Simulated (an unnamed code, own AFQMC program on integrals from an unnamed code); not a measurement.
# PH₃O₃ (singlet): AFQMC on the coupled-cluster ladder as a fragment species, def2-TZVP, part 2 of 2

unnamed code, Gaussian basis, and an in-house AFQMC program on its integrals; all values are calculated; def2-TZVP, frozen cores. The steps go on from the part before.

### 8 wB97M-V (unrestricted)

in.yaml reads:

```yaml
crystal:
  periodic: [false, false, false]
  atoms:
    - {symbol: P, position_ang: [-0.199236, 0.069850, 0.138275]}
    - {symbol: O, position_ang: [1.252372, -0.151549, 0.877209]}
    - {symbol: O, position_ang: [0.317823, 1.033811, -1.088939]}
    - {symbol: O, position_ang: [-0.246773, -1.347887, -0.692402]}
    - {symbol: H, position_ang: [1.351246, 0.468767, 1.609097]}
    - {symbol: H, position_ang: [-0.431875, 1.482130, -1.497832]}
    - {symbol: H, position_ang: [-0.774866, -1.996662, -0.212398]}
basis:
  gaussian: {orbitals: def2-TZVP}
magnetization: {spin_polarized: true, initial_magnetization: 0}
hamiltonian: {xc: {name: wB97M-V}}
output: {orbitals: {seedname: orbitals}}
```

Launch:

```
dft run in.yaml --threads 2 --pin off --events-out ev --progress --plain --max-ram 16640MiB --backend cpu
```

The log of the run (excerpt; [...] marks lines left out):

```text
Functional definition: wB97M-V
  name "wB97M-V"
  cite "Mardirossian & Head-Gordon, J. Chem. Phys. 144, 214110 (2016) doi:10.1063/1.4952647"
  cite "Becke, J. Chem. Phys. 107, 8554 (1997) doi:10.1063/1.475007"
  cite "Vydrov & Van Voorhis, J. Chem. Phys. 133, 244103 (2010) doi:10.1063/1.3521275"
  # Of w^i u^j: cxij and so on, Table III.
[...]
  gx(w, u) = 1 - cx + cx01*u + cx10*w
  gss(w, u) = css00 + css04*u^4 + css10*w + css20*w^2 + css43*w^4*u^3
  gos(w, u) = cos00 + cos10*w + (cos20 + cos21*u)*w^2 + (cos60 + cos61*u)*w^6
[...]
      + integral(e_c_pw_mod_opposite_spin*gos(b97_w_opposite, b97_u_opposite)) + vv10(b, c)
855 factors; their error is unknown
189 factors; integrals over basis functions are off by at most 8.3e-6 eV
[...]
mean field -15481.57157845 eV, -568.9372617219 hartree, gradient 4.9e-5 eV, S^2 0.000000; 0 other end points of the search recorded, 0 dependent functions left out
reference -15481.57161314 eV, -568.9372629966 hartree; 21, 21 occupied and 127, 127 virtual orbitals, 855 factors
Total energy: -15481.57161314 eV, -568.9372629966 hartree
```

Wall time 7.5 s (2 threads of AMD EPYC 7R13 (Zen 3), shared host); peak memory 6.2 GiB.

From the report: ⟨S²⟩ of the determinant 0.000 (pure singlet: 0.00).

### 9 CCSD(T) on RHF

in.yaml, as its differences from that of step 8:

```diff
@@ -11,5 +11,4 @@
 basis:
-  gaussian: {orbitals: def2-TZVP}
-magnetization: {spin_polarized: true, initial_magnetization: 0}
-hamiltonian: {xc: {name: wB97M-V}}
-output: {orbitals: {seedname: orbitals}}
+  gaussian: {orbitals: "def2-QZVPP.json"}
+magnetization: {spin_polarized: false}
+correlation: {method: ccsd_t, electrons: outside_noble_gas}
```

Launch:

```
dft run in.yaml --threads 2 --pin off --events-out ev --progress --plain --max-ram 49920MiB --backend cuda --devices 0, --max-vram 37GiB
```

The log of the run (excerpt; [...] marks lines left out):

```text
Functional definition: HF
  name "HF"
  cite "Fock, Z. Phys. 61, 126 (1930) doi:10.1007/BF01340294"
  parent pbe
[...]
2045 factors; integrals over basis functions are off by at most 6.1e-4 eV
[...]
mean field -15436.72710515 eV, -567.2892577248 hartree, gradient 5.3e-6 eV, S^2 0.000000; 0 other end points of the search recorded, 0 dependent functions left out
8 core orbitals not correlated: weight in the atoms' cores, before any rotation towards them, 1.000 or more for the frozen orbitals, at most 0.000 for the correlated occupied ones
reference -15436.72710515 eV, -567.2892577248 hartree; 13, 13 occupied and 310, 310 virtual orbitals, 2045 factors
second order -25.71484556 eV of doubles, -0.00000000 eV of singles
cycle   1  -25.14499972 eV  change    5.7e-1 eV  update   1.1e-1
[...]
cycle  10  -25.82900569 eV  change   -8.5e-6 eV  update   9.2e-6
perturbative correction -1.06325779 eV, -0.0390740031 hartree
Total energy: -15463.61936863 eV, -568.2775301794 hartree
```

Wall time 7.5 s (1 × NVIDIA H100 80GB HBM3 with 2 threads of AMD EPYC 7R13 (Zen 3), shared host); peak host memory 6.2 GiB.

From the report: correlation -26.8923 eV; T1 0.014; largest double amplitude 0.03.

### 10 B2PLYP (unrestricted)

in.yaml, as its differences from that of step 9:

```diff
@@ -11,4 +11,5 @@
 basis:
-  gaussian: {orbitals: "def2-QZVPP.json"}
-magnetization: {spin_polarized: false}
-correlation: {method: ccsd_t, electrons: outside_noble_gas}
+  gaussian: {orbitals: def2-TZVP}
+magnetization: {spin_polarized: true, initial_magnetization: 0}
+hamiltonian: {xc: {name: B2PLYP}}
+correlation: {electrons: outside_noble_gas}
```

Launch:

```
dft run in.yaml --threads 2 --pin off --events-out ev --progress --plain --max-ram 16640MiB --backend cpu
```

The log of the run (excerpt; [...] marks lines left out):

```text
Functional definition: B2PLYP
  name "B2PLYP"
  cite "Grimme, J. Chem. Phys. 124, 034108 (2006) doi:10.1063/1.2148954"
  cite "Becke, Phys. Rev. A 38, 3098 (1988) doi:10.1103/PhysRevA.38.3098"
  cite "Lee, Yang & Parr, Phys. Rev. B 37, 785 (1988) doi:10.1103/PhysRevB.37.785"
[...]
982 factors; integrals over basis functions are off by at most 1.3e-3 eV
[...]
mean field -15468.84257183 eV, -568.4694793568 hartree, gradient 4.5e-6 eV, S^2 0.000000; 0 other end points of the search recorded, 0 dependent functions left out
8 core orbitals not correlated: weight in the atoms' cores, before any rotation towards them, 1.000 or more for the frozen orbitals, at most 0.000 for the correlated occupied ones
reference -15468.84270621 eV, -568.4694842950 hartree; 13, 13 occupied and 127, 127 virtual orbitals, 982 factors
second order -28.26091189 eV of doubles, -0.00000000 eV of singles
Total energy: -15476.47315242 eV, -568.7498980211 hartree
```

Run time: 4 s. Hardware: 2 threads of AMD EPYC 7R13 (Zen 3), shared host; peak memory 6.2 GiB.

From the report: ⟨S²⟩ of the determinant 0.000 (pure singlet: 0.00).

### 11 Phaseless AFQMC, CISD trial on RHF

It reads the integrals that the CCSD(T) run on this determinant wrote.

Launch:

```
afqmc ham --method phaseless --trial cisd --walkers 1000 --populations 20 --least-time 60 --time-step 0.005 --steps-per-block 50 --equilibration-blocks 28 --max-blocks 4000 --target-error 0.0003 --factor-cut 1e-05 --seed 2675 --release-times 0.21,0.42,0.63,0.9 --release-step 0.03 --release-every 5 --taylor-order 6
```

The log of the run:

```text
orbitals 140  electrons 13 13  factors 981 of 982
reference energy -567.26161885 Eh
CCSD correlation -0.87431745 Eh in 11 cycles, weight of the determinant in the CISD state 0.7991
energy of the start -568.135933 Eh
 block  time / (1/Eh)  mean weight  energy / Eh
     1     0.250  0.9996  -568.114242
     2     0.500  0.9995  -568.138746
     3     0.750  0.9982  -568.149655
     4     1.000  0.9999  -568.162368
     5     1.250  0.9992  -568.157576
     6     1.500  1.0005  -568.164453
     7     1.750  0.9992  -568.169432
     8     2.000  0.9987  -568.164378
     9     2.250  0.9999  -568.162259
    10     2.500  1.0013  -568.164890
    13     3.250  0.9996  -568.164445
    16     4.000  0.9995  -568.171897
    19     4.750  0.9984  -568.174955
    22     5.500  1.0014  -568.170022
    25     6.250  1.0008  -568.171191
    28     7.000  0.9989  -568.164720
    31     7.750  1.0017  -568.177679
    34     8.500  0.9998  -568.177763
    37     9.250  1.0015  -568.171752
    40    10.000  1.0003  -568.170860
    43    10.750  0.9979  -568.172843
    46    11.500  0.9996  -568.169675
    49    12.250  1.0010  -568.175030
    52    13.000  1.0002  -568.172089
    55    13.750  1.0012  -568.173885
    58    14.500  1.0009  -568.169464
    61    15.250  1.0004  -568.174111
    64    16.000  1.0002  -568.169339
    67    16.750  1.0001  -568.162155
    70    17.500  0.9994  -568.173869
    73    18.250  1.0009  -568.167262
    76    19.000  0.9988  -568.170145
    79    19.750  0.9986  -568.172953
    82    20.500  1.0004  -568.177257
    85    21.250  0.9996  -568.171788
    88    22.000  1.0009  -568.178785
    91    22.750  0.9990  -568.171341
    94    23.500  0.9997  -568.169588
    97    24.250  1.0002  -568.172678
   100    25.000  0.9995  -568.172857
   103    25.750  1.0006  -568.170102
   106    26.500  0.9988  -568.165077
   109    27.250  0.9997  -568.169866
   112    28.000  0.9987  -568.177238
   115    28.750  0.9986  -568.172177
   118    29.500  1.0003  -568.171454
   121    30.250  1.0006  -568.166845
   124    31.000  1.0011  -568.171371
   127    31.750  0.9990  -568.174115
   130    32.500  1.0009  -568.165382
   133    33.250  1.0001  -568.172484
   136    34.000  1.0005  -568.168389
   139    34.750  1.0010  -568.168404
error from the spread of 20 populations
released: time / (1/Eh)  energy / Eh  error  mean overlap
  0.21  -568.171003  0.000651  0.9969
  0.42  -568.170580  0.000567  0.9871
  0.63  -568.172339  0.000752  0.9714
  0.90  -568.170932  0.001363  0.9707
energy -568.171408 +/- 0.000642 Eh
```

Energy -15460.7316 ± 0.0175 eV. Caveats: constraint bias not in the error; error above the target.

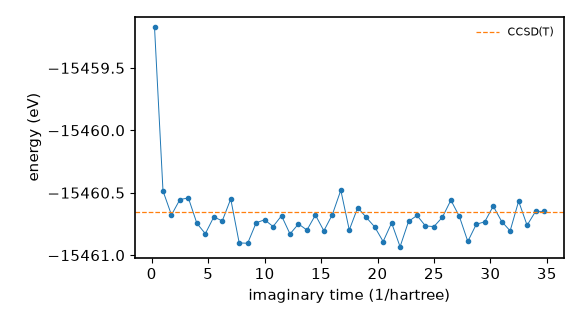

Block energies along the walk.

### 12 UHF

in.yaml, as its differences from that of step 10:

```diff
@@ -13,3 +13,3 @@
 magnetization: {spin_polarized: true, initial_magnetization: 0}
-hamiltonian: {xc: {name: B2PLYP}}
-correlation: {electrons: outside_noble_gas}
+hamiltonian: {xc: hf}
+output: {orbitals: {seedname: orbitals}}
```

Launch:

```
dft run in.yaml --threads 2 --pin off --events-out ev --progress --plain --max-ram 49920MiB --backend cuda --devices 0, --max-vram 37GiB
```

The log of the run:

```text
Functional definition: HF
  name "HF"
  cite "Fock, Z. Phys. 61, 126 (1930) doi:10.1007/BF01340294"
  parent pbe
  exchange = exact_x
  correlation = 0
1018 factors; their error is unknown
mean field evaluation 1: about -15430.9672 eV, gradient 3.7e1 eV
mean field evaluation 2: about -15433.8924 eV, gradient 2.5e1 eV
mean field evaluation 4: about -15435.8541 eV, gradient 4.6e-1 eV
mean field evaluation 8: about -15435.9747 eV, gradient 3.5e-1 eV
mean field -15435.97493658 eV, -567.2616160397 hartree, gradient 1.7e-5 eV, S^2 0.000000; 0 other end points of the search recorded, 0 dependent functions left out
reference -15435.97493658 eV, -567.2616160397 hartree; 21, 21 occupied and 127, 127 virtual orbitals, 1018 factors
Total energy: -15435.97493658 eV, -567.2616160397 hartree
```

Wall time 4.3 s (1 × NVIDIA H100 80GB HBM3 with 2 threads of AMD EPYC 7R13 (Zen 3), shared host); peak host memory 6.2 GiB.

From the report: ⟨S²⟩ of the determinant 0.000 (pure singlet: 0.00).

### 13 All levels side by side

On the RHF determinant, counted from CCSD(T) (a yardstick, not exact):

```
                                                level  energy (eV)  from CCSD(T) (kJ/mol)  statistical error (kJ/mol)
                                                   HF  -15435.9750                +2381.0                                     
                                                  MP2  -15459.3629                 +124.4                                     
                                                 CCSD  -15459.7664                  +85.5                                     
                                              CCSD(T)  -15460.6524                    0.0                                     
Phaseless AFQMC, CISD trial, step 0.005, 1000 walkers  -15460.7316                   -7.6                         1.7
```

The functionals' totals stand on their own zeros and serve differences with other points: PBE -15473.121 eV; r2SCAN -15480.124 eV; PBE0 -15473.735 eV; B3LYP -15484.275 eV; wB97M-V -15481.572 eV; B2PLYP -15476.473 eV.

### 14 Results

What follows sums up all 2 parts.

| quantity | value |
| --- | --- |
| Phaseless AFQMC, CISD trial on RHF from CCSD(T) | -7.6 ± 1.7 kJ/mol |

What this shows: On RHF the phaseless walk with the CISD trial lies -7.6 kJ/mol from CCSD(T), 5 times its error bar. Error bars are statistical and leave out the constraint, the time step and what remains of the start.
